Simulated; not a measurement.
# Mn_B (+1) in a 54-atom cell of BP (F-43m)

Aim: the structure, spin and electronic states of Mn_B in BP (F-43m) with charge +1. The model is a cell of 54 host atoms with 1 B taken out and 1 Mn put in.

Calculated with an electronic-structure code; plane-wave PAW DFT, r2SCAN; relaxation and single points of a defect supercell at fixed charge in a uniform background.

## 1. Starting point

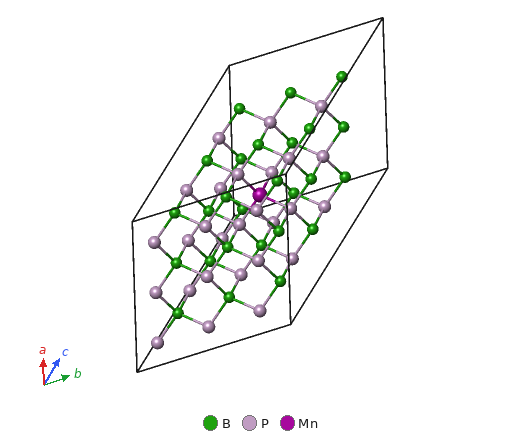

The cell as given, from a free direction (boron green, phosphorus pink, manganese purple).

The cell holds 54 atoms: 26 B, 27 P and 1 Mn. Its edges and angles: a = 9.623 Å, b = 9.623 Å, c = 9.623 Å, α = 60.0°, β = 60.0°, γ = 60.0°. It derives from BP (space group F-43m). Nearest the centre at fractional (0.667, 0.333, 0.667): Mn47 at 0.00 Å, P22 at 1.96 Å, P40 at 1.96 Å, P24 at 1.96 Å, P28 at 1.96 Å, B41 at 3.21 Å, B35 at 3.21 Å, B29 at 3.21 Å. The cell carries charge +1.

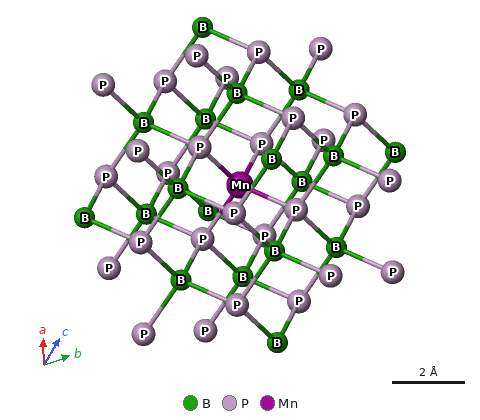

The atoms within 5 Å of the centre.

The host's dielectric constants go in as inputs: 9.31 for the electrons alone, 9.42 with the ions, computed on the host (DFPT, PBEsol, on the r2SCAN cell), and a cell off the functional's own equilibrium shifts the ionic part.

The cell's shortest repeat is 9.6 Å.

The run is spin-polarised, with the moment locked to 1 μB.

## 2. Relaxing the atoms, r2SCAN

Each atom starts 0.05 Å or so off its site in a random direction: a symmetric start keeps its symmetry, and would miss off-centre moves and Jahn–Teller distortions. Forces are taken on a 2×2×2 shifted mesh. The cell holds 1 electron fewer than the neutral one, with a uniform background that keeps it neutral on the whole. The electron count is odd, so at least one spin is unpaired; this run locks the moment at 1 μB.

Input file qp1_M1.relax/input.yaml:

```yaml
crystal:
  lattice:
    - [0.0, 6.80455623, 6.80455623]
    - [6.80455623, 0.0, 6.80455623]
    - [6.80455623, 6.80455623, 0.0]
  atoms:
    - { symbol: B, position: [0.0, 0.0, 0.0] }
    - { symbol: P, position: [0.25, 0.25, 0.25] }
    - { symbol: B, position: [0.0, 0.0, 0.33333333] }
    - { symbol: P, position: [0.25, 0.25, 0.58333333] }
    - { symbol: B, position: [0.0, 0.0, 0.66666667] }
    - { symbol: P, position: [0.25, 0.25, 0.91666667] }
    - { symbol: B, position: [0.0, 0.33333333, 0.0] }
    - { symbol: P, position: [0.25, 0.58333333, 0.25] }
    - { symbol: B, position: [0.0, 0.33333333, 0.33333333] }
    - { symbol: P, position: [0.25, 0.58333333, 0.58333333] }
    - { symbol: B, position: [0.0, 0.33333333, 0.66666667] }
    - { symbol: P, position: [0.25, 0.58333333, 0.91666667] }
    - { symbol: B, position: [0.0, 0.66666667, 0.0] }
    - { symbol: P, position: [0.25, 0.91666667, 0.25] }
    - { symbol: B, position: [0.0, 0.66666667, 0.33333333] }
    - { symbol: P, position: [0.25, 0.91666667, 0.58333333] }
    - { symbol: B, position: [0.0, 0.66666667, 0.66666667] }
    - { symbol: P, position: [0.25, 0.91666667, 0.91666667] }
    - { symbol: B, position: [0.33333333, 0.0, 0.0] }
    - { symbol: P, position: [0.58333333, 0.25, 0.25] }
    - { symbol: B, position: [0.33333333, 0.0, 0.33333333] }
    - { symbol: P, position: [0.58333333, 0.25, 0.58333333] }
    - { symbol: B, position: [0.33333333, 0.0, 0.66666667] }
    - { symbol: P, position: [0.58333333, 0.25, 0.91666667] }
    - { symbol: B, position: [0.33333333, 0.33333333, 0.0] }
    - { symbol: P, position: [0.58333333, 0.58333333, 0.25] }
    - { symbol: B, position: [0.33333333, 0.33333333, 0.33333333] }
    - { symbol: P, position: [0.58333333, 0.58333333, 0.58333333] }
    - { symbol: B, position: [0.33333333, 0.33333333, 0.66666667] }
    - { symbol: P, position: [0.58333333, 0.58333333, 0.91666667] }
    - { symbol: B, position: [0.33333333, 0.66666667, 0.0] }
    - { symbol: P, position: [0.58333333, 0.91666667, 0.25] }
    - { symbol: B, position: [0.33333333, 0.66666667, 0.33333333] }
    - { symbol: P, position: [0.58333333, 0.91666667, 0.58333333] }
    - { symbol: B, position: [0.33333333, 0.66666667, 0.66666667] }
    - { symbol: P, position: [0.58333333, 0.91666667, 0.91666667] }
    - { symbol: B, position: [0.66666667, 0.0, 0.0] }
    - { symbol: P, position: [0.91666667, 0.25, 0.25] }
    - { symbol: B, position: [0.66666667, 0.0, 0.33333333] }
    - { symbol: P, position: [0.91666667, 0.25, 0.58333333] }
    - { symbol: B, position: [0.66666667, 0.0, 0.66666667] }
    - { symbol: P, position: [0.91666667, 0.25, 0.91666667] }
    - { symbol: B, position: [0.66666667, 0.33333333, 0.0] }
    - { symbol: P, position: [0.91666667, 0.58333333, 0.25] }
    - { symbol: B, position: [0.66666667, 0.33333333, 0.33333333] }
    - { symbol: P, position: [0.91666667, 0.58333333, 0.58333333] }
    - { symbol: Mn, position: [0.66666667, 0.33333333, 0.66666667], spin: 1.0 }
    - { symbol: P, position: [0.91666667, 0.58333333, 0.91666667] }
    - { symbol: B, position: [0.66666667, 0.66666667, 0.0] }
    - { symbol: P, position: [0.91666667, 0.91666667, 0.25] }
    - { symbol: B, position: [0.66666667, 0.66666667, 0.33333333] }
    - { symbol: P, position: [0.91666667, 0.91666667, 0.58333333] }
    - { symbol: B, position: [0.66666667, 0.66666667, 0.66666667] }
    - { symbol: P, position: [0.91666667, 0.91666667, 0.91666667] }
  host:
    repeats: [3, 3, 3]
    atoms:
      - { symbol: B, position: [0.0, 0.0, 0.0] }
      - { symbol: P, position: [0.75, 0.75, 0.75] }
total_charge: 1
basis:
  ecutwfc: 500
  xc_grid: 2
hamiltonian:
  xc: r2scan
  pseudopotentials: { kind: paw, paw: { folder: soft_1 } }
kpoints:
  mp_grid: { grid: [2, 2, 2], shift: [0.5, 0.5, 0.5] }
magnetization:
  spin_polarized: true
  initial_magnetization: 1
  spin_locking: { lock_magnetization: hard }
scf:
  occupations: { method: fixed }
  max_iter: 80
output:
  forces: true
  charged_corrections:
    epsilon: 9.31
    static_epsilon: 9.42
    defect_position: [0.666667, 0.333333, 0.666667]
relax:
  f_tol: 0.02
  max_steps: 80
  random_displacement: { amplitude: 0.05, seed: 1784 }
checkpoint:
  write: "../qp1_M1.relax.run"
  compress: false
  write_wavefunctions: true
  write_every: 100000
```

Command:

```
dft run input.yaml --threads 4 --pin off --max-ram 7536MiB --backend cpu --events-out ev --progress --plain --runs-dir out
```

Numbers of over 12 decimals in the logs are rounded to 6 here.

What it wrote:

```text
[... repeated set-up lines and file paths are left out, and long positions are rounded to six places ...]
Warning: This run holds its total moment fixed (magnetization.spin_locking.lock_magnetization: hard) and mixes its density by anderson or broyden (scf.mixing.algorithm, typed or taken by auto). [...]
Engine: dft, aarch64-unknown-linux-gnu
Pseudopotentials: kind: paw
Pseudopotential: B, paw, valence charge 3, recommended cutoff 500 eV (meta_gga), soft_1/B.paw
Pseudopotential: P, paw, valence charge 5, recommended cutoff 500 eV (meta_gga), soft_1/P.paw
Pseudopotential: Mn, paw, valence charge 15, recommended cutoff 500 eV (meta_gga), soft_1/Mn.paw
Functional definition: r2SCAN
  parameter k0 = 0.174
  parameter k1 = 0.065
  parameter a1 = 4.9479
  exchange = r2scan_x(k0 = k0, k1 = k1, a1 = a1)
  correlation = r2scan_c
Crystal: 54 atoms, lattice volume = 630.129 Å³
Basis set: ecut = 500 eV, 16049 PW (Γ), exchange–correlation on 144×144×144 points (8 copies of the dense FFT grid, shifted against one another)
Bands: 168, of which v1, the nominal top of the filled ones, is band 114 counted from 1 (113 counted from 0)
Symmetry: 1 space group operations
k-points: 4 of 8 (time reversal used)
Non-local potential: B, projectors of the file, l = 0: 2, l = 1: 2, l = 2: 1
Non-local potential: P, projectors of the file, l = 0: 2, l = 1: 2, l = 2: 1
Non-local potential: Mn, projectors of the file, l = 0: 3, l = 1: 2, l = 2: 3, l = 3: 1
PAW form: soft (Blöchl's): semilocal exchange-correlation on the pseudo side does not see the compensation charge
PAW frozen core: B, regenerated for the run's functional (the file was generated under x = pbe(κ = 0.804, μ = 0.219515), c = pbe(β = 0.066725))
PAW frozen core: P, regenerated for the run's functional (the file was generated under x = pbe(κ = 0.804, μ = 0.219515), c = pbe(β = 0.066725))
PAW frozen core: Mn, regenerated for the run's functional (the file was generated under x = pbe(κ = 0.804, μ = 0.219515), c = pbe(β = 0.066725))
PAW one-centre angular grid: B, 302 points (default); XC on 223 of its mesh's 2233 points in the sphere
PAW one-centre angular grid: P, 302 points (default); XC on 160 Gauss nodes
PAW one-centre angular grid: Mn, 590 points (default); XC on 160 Gauss nodes
Initial density: superposition of atomic densities (chi_scale 0.1, normalization cell, long waves kept (reshape's long-wave potential 0.16 eV rms))
Starting moments: Σ|m| = 1 μB on 1 of 54 sites
Initial wavefunctions: pseudopotential atomic-orbital guess
Functional: x = r2scan, c = r2scan; τ floored in thin density (d = 2e-4 eV/Å³)
SCF iter   1: F=—  HF=-28528.431903 eV  |F-HF|=—  |Δ(HF+E_count)|=         —  Δρ=8.70e-2 (↑6.84e-2 ↓8.70e-2)  dr2=2.35e2  dr2_τ=1.70e0  dr2_m=7.11e-1  M=1.000 μB ∫|m|=1.005 μB  β_m=1.20  ethr=3.10e-3  ⟨swp⟩=5.0  Hψ=4958  notcnv=0  defer=400
preconditioner: auto → Resta (q_TF=auto, 2.301 Å⁻¹)  ε∞=4.6  [insulator: Δε(μ)=0.059 eV  Ē_g=11.559 eV  n_scr=136 (ndim 8)  ℏωp=21.9 eV  f_vac=0.000  ε∞_Penn≈4.6]
spin=Collinear: Resta preconditioning applied to the charge; magnetization (m = ρ↑ − ρ↓) channel mixes plain (no charge-response kernel on spin).
SCF iter   2: F=—  HF=-28513.505094 eV  |F-HF|=—  |Δ(HF+E_count)|=    1.49e1  Δρ=6.96e-2 (↑6.11e-2 ↓6.96e-2)  dr2=1.12e2  dr2_τ=8.86e-1  dr2_m=1.85e-1  M=1.000 μB ∫|m|=1.099 μB  β_m=1.20  ethr=3.10e-3  ⟨swp⟩=5.8  Hψ=2807  notcnv=0  defer=414  κ⁻¹=1.0e0(r=1)
SCF iter   3: F=—  HF=-28503.833120 eV  |F-HF|=—  |Δ(HF+E_count)|=    9.67e0  Δρ=2.58e-2 (↑2.58e-2 ↓2.53e-2)  dr2=1.89e1  dr2_τ=4.14e-2  dr2_m=2.08e-2  M=1.000 μB ∫|m|=1.113 μB  β_m=1.20  ethr=3.10e-3  ⟨swp⟩=3.6  Hψ=2397  notcnv=0  defer=415  κ⁻¹=7.2e-3(r=2)
SCF iter   4: F=—  HF=-28501.287810 eV  |F-HF|=—  |Δ(HF+E_count)|=    2.55e0  Δρ=1.07e-2 (↑1.07e-2 ↓1.07e-2)  dr2=2.57e0  dr2_τ=2.05e-2  dr2_m=1.20e-2  M=1.000 μB ∫|m|=1.403 μB  β_m=1.20  ethr=3.10e-3  ⟨swp⟩=3.4  Hψ=2233  notcnv=0  defer=408  κ⁻¹=2.2e-3(r=3)
SCF iter   5: F=—  HF=-28501.280577 eV  |F-HF|=—  |Δ(HF+E_count)|=   7.23e-3  Δρ=4.66e-3 (↑4.66e-3 ↓4.32e-3)  dr2=5.53e-1  dr2_τ=1.68e-3  dr2_m=6.23e-3  M=1.000 μB ∫|m|=1.281 μB  β_m=1.20  ethr=1.13e-3  ⟨swp⟩=3.0  Hψ=2228  notcnv=0  defer=416  κ⁻¹=2.2e-4(r=4)
SCF iter   6: F=—  HF=-28501.293192 eV  |F-HF|=—  |Δ(HF+E_count)|=   1.26e-2  Δρ=3.79e-3 (↑1.51e-3 ↓3.79e-3)  dr2=1.82e-1  dr2_τ=5.47e-4  dr2_m=1.42e-2  M=1.000 μB ∫|m|=1.210 μB  β_m=1.20  ethr=2.44e-4  ⟨swp⟩=2.9  Hψ=1883  notcnv=0  defer=420  κ⁻¹=8.2e-5(r=5)
SCF iter   7: F=—  HF=-28501.301954 eV  |F-HF|=—  |Δ(HF+E_count)|=   8.76e-3  Δρ=8.57e-4 (↑8.57e-4 ↓8.01e-4)  dr2=1.26e-2  dr2_τ=2.03e-4  dr2_m=1.84e-4  M=1.000 μB ∫|m|=1.238 μB  β_m=1.20  ethr=8.01e-5  ⟨swp⟩=3.0  Hψ=1453  notcnv=0  defer=420  κ⁻¹=2.7e-5(r=6)
SCF iter   8: F=—  HF=-28501.305739 eV  |F-HF|=—  |Δ(HF+E_count)|=   3.79e-3  Δρ=5.53e-4 (↑5.00e-4 ↓5.53e-4)  dr2=4.14e-3  dr2_τ=1.03e-4  dr2_m=4.20e-5  M=1.000 μB ∫|m|=1.268 μB  β_m=1.20  ethr=5.57e-6  ⟨swp⟩=3.0  Hψ=1893  notcnv=0  defer=420  κ⁻¹=1.6e-6(r=7)
SCF iter   9: F=—  HF=-28501.307131 eV  |F-HF|=—  |Δ(HF+E_count)|=   1.39e-3  Δρ=3.24e-4 (↑2.44e-4 ↓3.24e-4)  dr2=1.62e-3  dr2_τ=1.62e-5  dr2_m=3.60e-5  M=1.000 μB ∫|m|=1.280 μB  β_m=1.20  ethr=1.82e-6  ⟨swp⟩=2.5  Hψ=2300  notcnv=0  defer=420  κ⁻¹=4.2e-7(r=8)
SCF iter  10: F=—  HF=-28501.307589 eV  |F-HF|=—  |Δ(HF+E_count)|=   4.59e-4  Δρ=1.18e-4 (↑9.29e-5 ↓1.18e-4)  dr2=1.62e-4  dr2_τ=2.14e-6  dr2_m=1.17e-5  M=1.000 μB ∫|m|=1.273 μB  β_m=1.20  ethr=7.13e-7  ⟨swp⟩=2.0  Hψ=1872  notcnv=0  defer=420  κ⁻¹=5.4e-7(r=8)
SCF iter  11: F=—  HF=-28501.307657 eV  |F-HF|=—  |Δ(HF+E_count)|=   6.72e-5  Δρ=1.11e-4 (↑9.28e-5 ↓1.11e-4)  dr2=2.13e-4  dr2_τ=7.75e-7  dr2_m=1.25e-6  M=1.000 μB ∫|m|=1.272 μB  β_m=1.20  ethr=7.15e-8  ⟨swp⟩=2.9  Hψ=1878  notcnv=0  defer=420  κ⁻¹=2.2e-6(r=8)
SCF iter  12: F=—  HF=-28501.307679 eV  |F-HF|=—  |Δ(HF+E_count)|=   2.26e-5  Δρ=4.80e-5 (↑3.84e-5 ↓4.80e-5)  dr2=1.94e-5  dr2_τ=1.60e-7  dr2_m=2.78e-7  M=1.000 μB ∫|m|=1.275 μB  β_m=1.20  ethr=7.15e-8  ⟨swp⟩=2.1  Hψ=1843  notcnv=0  defer=420  κ⁻¹=3.7e-6(r=8)
SCF iter  13: F=—  HF=-28501.307708 eV  |F-HF|=—  |Δ(HF+E_count)|=   2.85e-5  Δρ=2.38e-5 (↑1.42e-5 ↓2.38e-5)  dr2=4.87e-6  dr2_τ=2.87e-8  dr2_m=3.03e-7  M=1.000 μB ∫|m|=1.276 μB  β_m=1.20  ethr=4.41e-9  ⟨swp⟩=5.0  Hψ=3773  notcnv=0  κ⁻¹=3.7e-6(r=8)
SCF iter  14: F=—  HF=-28501.307717 eV  |F-HF|=—  |Δ(HF+E_count)|=   9.09e-6  Δρ=2.01e-5 (↑8.06e-6 ↓2.01e-5)  dr2=3.60e-6  dr2_τ=1.59e-8  dr2_m=3.49e-7  M=1.000 μB ∫|m|=1.276 μB  β_m=1.20  ethr=2.14e-9  ⟨swp⟩=4.2  Hψ=3258  notcnv=0  κ⁻¹=8.7e-7(r=8)
[...]
SCF iter   6: F=—  HF=-28504.388116 eV  |F-HF|=—  |Δ(HF+E_count)|=   2.69e-6  Δρ=1.51e-5 (↑1.12e-5 ↓1.51e-5)  dr2=1.80e-6  dr2_τ=1.19e-8  dr2_m=5.05e-8  M=1.000 μB ∫|m|=1.705 μB  β_m=1.20  ethr=2.27e-9  ⟨swp⟩=2.9  Hψ=1867  notcnv=0  defer=420  κ⁻¹=1.4e-3(r=5)
SCF iter   7: F=—  HF=-28504.388118 eV  |F-HF|=—  |Δ(HF+E_count)|=   1.84e-6  Δρ=9.98e-6 (↑6.55e-6 ↓9.98e-6)  dr2=6.42e-7  dr2_τ=3.57e-9  dr2_m=2.08e-8  M=1.000 μB ∫|m|=1.705 μB  β_m=1.20  ethr=7.94e-10  ⟨swp⟩=3.0  Hψ=1867  notcnv=0  defer=420  κ⁻¹=9.7e-5(r=6)
SCF iter   8: F=—  HF=-28504.388119 eV  |F-HF|=—  |Δ(HF+E_count)|=   9.76e-7  Δρ=8.01e-6 (↑4.72e-6 ↓8.01e-6)  dr2=3.66e-7  dr2_τ=2.35e-9  dr2_m=1.85e-8  M=1.000 μB ∫|m|=1.705 μB  β_m=1.20  ethr=2.83e-10  ⟨swp⟩=3.0  Hψ=1878  notcnv=0  defer=420  κ⁻¹=3.4e-5(r=7)
SCF iter   9: F=—  HF=-28504.388120 eV  |F-HF|=—  |Δ(HF+E_count)|=   8.10e-7  Δρ=5.98e-6 (↑3.50e-6 ↓5.98e-6)  dr2=2.21e-7  dr2_τ=1.39e-9  dr2_m=1.04e-8  M=1.000 μB ∫|m|=1.705 μB  β_m=1.20  ethr=1.61e-10  ⟨swp⟩=3.0  Hψ=1930  notcnv=0  defer=420  κ⁻¹=1.0e-5(r=8)
SCF iter  10: F=—  HF=-28504.388120 eV  |F-HF|=—  |Δ(HF+E_count)|=   4.29e-7  Δρ=3.48e-6 (↑2.76e-6 ↓3.48e-6)  dr2=1.03e-7  dr2_τ=6.95e-10  dr2_m=1.25e-9  M=1.000 μB ∫|m|=1.705 μB  β_m=1.20  ethr=9.72e-11  ⟨swp⟩=3.9  Hψ=2761  notcnv=0  defer=420  κ⁻¹=4.2e-5(r=8)
SCF iter  11: F=-28504.388120 eV  HF=-28504.388120 eV  |F-HF|=1.56e-8  |Δ(HF+E_count)|=   1.59e-7  Δρ=1.00e-6 (↑1.00e-6 ↓9.06e-7)  dr2=1.03e-8  dr2_τ=1.71e-10  dr2_m=1.40e-9  M=1.000 μB ∫|m|=1.705 μB  ethr=4.41e-11  ⟨swp⟩=6.0  Hψ=4316  notcnv=0
SCF 5 converged in 11 iterations: F = -28504.388120 eV  dr2 = 1.03e-8
relax step   5: F+E_penalty+E_count = -28504.38812026 eV  Δ(F+E_penalty+E_count) = -3.130e-4 eV  max|allowed force component| = 7.166e-3 eV/Å  Δτ_max = 0.0044 Å  (11 SCF iters, accepted)
NSCF: frozen V_eff on 4 k-points
the band table was solved once a step of the walk had ended and its energy, with any forces and stress, was formed, with the checks that follow a solve (8263 applications of the Hamiltonian). They found nothing against the state; [...]
iter 1 solved again at ethr=4.55e-12 eV; its pass at ethr=3.10e-3 eV (dr2=1.03e-8 eV) is discarded
SCF iter   1: F=—  HF=-28504.388120 eV  |F-HF|=—  |Δ(HF+E_count)|=         —  Δρ=1.00e-6 (↑1.00e-6 ↓9.06e-7)  dr2=1.03e-8  dr2_τ=1.71e-10  dr2_m=1.40e-9  M=1.000 μB ∫|m|=1.705 μB  β_m=1.20  ethr=4.55e-12  ⟨swp⟩=1.0  Hψ=3760  notcnv=0
SCF iter   2: F=-28504.388120 eV  HF=-28504.388120 eV  |F-HF|=8.46e-9  |Δ(HF+E_count)|=   1.05e-8  Δρ=8.06e-7 (↑6.14e-7 ↓8.06e-7)  dr2=6.22e-9  dr2_τ=7.00e-11  dr2_m=3.92e-10  M=1.000 μB ∫|m|=1.705 μB  ethr=4.53e-12  ⟨swp⟩=3.9  Hψ=3193  notcnv=0
SCF 6 converged in 2 iterations: F = -28504.388120 eV  dr2 = 6.22e-9
NSCF: frozen V_eff on 4 k-points
the band table was solved once a step of the walk had ended and its energy, with any forces and stress, was formed, with the checks that follow a solve (5006 applications of the Hamiltonian). They found nothing against the state; [...]
SCF converged after 2 iterations
Stability not checked: this state was not tested for a lower state beside it, because the mixer in use, unlike msr1, does not test its closes by its own steps (another_mixer; see scf.mixing.algorithm and scf.lower_state_search)
Magnetization: 1.0000 μB (114.0000 up, 113.0000 down)
Absolute magnetization: 1.7067 μB (∫|ρ↑−ρ↓|, with the PAW one-centre terms)
Spin contamination: 0.0768 ħ² per cell (⟨S²⟩ above its minimum at these occupations)
Per-site moments (μB) at R_I (Å): [(-0.000127129, 0.808072), (-0.00442562, 0.803550), (-0.000101443, 0.808136), [... 51 left out ...]
Free energy (F): -28504.388120 eV
Harris-Foulkes:  -28504.388120 eV  (|F-HF|=8.46e-9)
Internal energy: -28504.388120 eV  (E = F + TS)
E sigma→0 (E₀):  -28504.388120 eV
Fermi energy:    9.441681 (↑ 8.990267, ↓ 9.441681) eV
--- Per-component energies (eV) ---
  E_band       = 211.038353
  E_kinetic    = 3527.889030
  E_local      = -5043.281361  (includes V_loc(G=0)·N_el)
  E_nonlocal   = 1504.868146
  E_hartree    = 1885.767177
  E_xc         = -2807.141025
  E_vxc        = -3047.442585  (∫ρ·V_xc dr)
  E_paw        = -18692.859293  (= ΣΔE_a)
  E_vpaw       = -644.869186  (= ΣTr[D̂ρ^β])
  E_aug_tail   = 0.000085  (compensation charges beyond the density's cutoff)
  E_vtau       = 142.340897  (kinetic-family band-sum trace: ∫τ·v_τ [+ j·A + Jᵃ·Aᵃ] dr)
  E_ewald      = -8876.415599
  E_core_change = -3.215281  (= ΣΔE_core)
  E_smearing   = -0.000000  (= −TS)
  E_closure    = 0.000000  (closes the sum)
  E_deformation_potential = 16.566252  (in the stress; not in F)
  Σ components = -28504.388120   (vs F -28504.388120, Δ=0.00e0)
--- Forces (eV/Å), atoms counted from 1 ---
  atom   1  B      0.00228304     0.00247455    -0.00013148
  atom   2  P     -0.00091598    -0.00289180     0.00051033
  [... 19 atoms left out ...]
  atom  22  P     -0.00206040    -0.00214693    -0.00328262
  [... 1 atom left out ...]
  atom  24  P      0.00197122     0.00100125     0.00255318
  atom  25  B      0.00213908    -0.00055467     0.00048526
  [... 2 atoms left out ...]
  atom  28  P      0.00318314    -0.00046656     0.00174132
  atom  29  B      0.00395421     0.00228428     0.00217241
  [... 5 atoms left out ...]
  atom  35  B      0.00051721    -0.00108052     0.00119725
  [... 4 atoms left out ...]
  atom  40  P      0.00108922     0.00499738     0.00092541
  atom  41  B      0.00002369     0.00576158     0.00173525
  [... 3 atoms left out ...]
  atom  45  B     -0.00025210     0.00087656     0.00335728
  [... 1 atom left out ...]
  atom  47  Mn    -0.00462278    -0.00719418    -0.00389770
  [... 7 atoms left out ...]
  max |Σ_I F_I| component: 4.66e-3 eV/Å
--- Charged-cell corrections in eV (Makov–Payne, q = +1.000 e, ε = 9.420) ---
  F (periodic)     = -28504.388120  (uncorrected; the corrections below are reported, never added to it)
  E_corr1          = +0.257494  (monopole, q²α_M/2εL)
  F Makov-Payne    = -28504.130626  (F + E_corr1; no measured alignment; for a localised charge, not one spread in a band: unchecked)
  no potential alignment in this run, which stands beside a crystal: run the host's input off dft write-host-input, and read the two finished runs by dft place-levels (neither reads a slab, a wire or a sheet, whose cell leaves a vacuum)
--- Band table (eV; the first three rows and the last of 8) ---
  k-point 0 ↑: bands = ["-73.1681", "-41.4021", "-40.4119", "-40.3958", [... 160 left out ...] "15.4177", "15.8609", "15.8984", "16.0215"]
  k-point 1 ↑: bands = ["-73.1681", "-41.4021", "-40.4119", "-40.3958", [... 160 left out ...] "15.7652", "15.7925", "15.9183", "15.9249"]
  [... further k-points left out ...]
--- Relaxed structure (5 steps of the walk, 5 accepted, 0 SCFs on fresh bases) ---
  F+E_penalty+E_count = -28504.38812026 eV   max|allowed force component| = 7.166e-3 eV/Å
  atoms:
    - { symbol: B, position: [-0.000426, 0.000475, 0.000850] }
    - { symbol: P, position: [0.249825, 0.250087, 0.251066] }
    [... 19 atoms left out ...]
    - { symbol: P, position: [0.574573, 0.242204, 0.576867] }
    [... 1 atom left out ...]
    - { symbol: P, position: [0.575804, 0.243403, 0.938656] }
    - { symbol: B, position: [0.329047, 0.334265, 0.003096] }
    [... 2 atoms left out ...]
    - { symbol: P, position: [0.576435, 0.604746, 0.576887] }
    - { symbol: B, position: [0.328259, 0.334318, 0.668887] }
    [... 5 atoms left out ...]
    - { symbol: B, position: [0.329143, 0.667824, 0.669016] }
    [... 4 atoms left out ...]
    - { symbol: P, position: [0.937178, 0.244043, 0.576854] }
    - { symbol: B, position: [0.666691, -0.004100, 0.668877] }
    [... 3 atoms left out ...]
    - { symbol: B, position: [0.667814, 0.335426, 0.330110] }
    [... 1 atom left out ...]
    - { symbol: Mn, position: [0.665260, 0.332814, 0.666647] }
    [... 7 atoms left out ...]
```

Run time: 9.3 min. Hardware: 4 threads of Arm Neoverse V1, shared host; peak memory 3.7 GiB; 36 min of CPU time.

(Part 1 of 2 ends here.)

[Logs are printed without paths, hosts, clocks, repeated set-up lines and the standing remarks that a program may print on its own settings, such as how far it seeks lower states.]

[Hosts, paths, dates, database ids (printed as entryN), source tags and the programs' standing remarks are cut or masked in the printed files.]

[A defect's name tells the site on which it was built; relaxed atoms can leave that site.]

[For some hosts the program warned that the k-mesh of the response run may be too coarse for force constants and the static dielectric constant; such warnings are not shown here.]
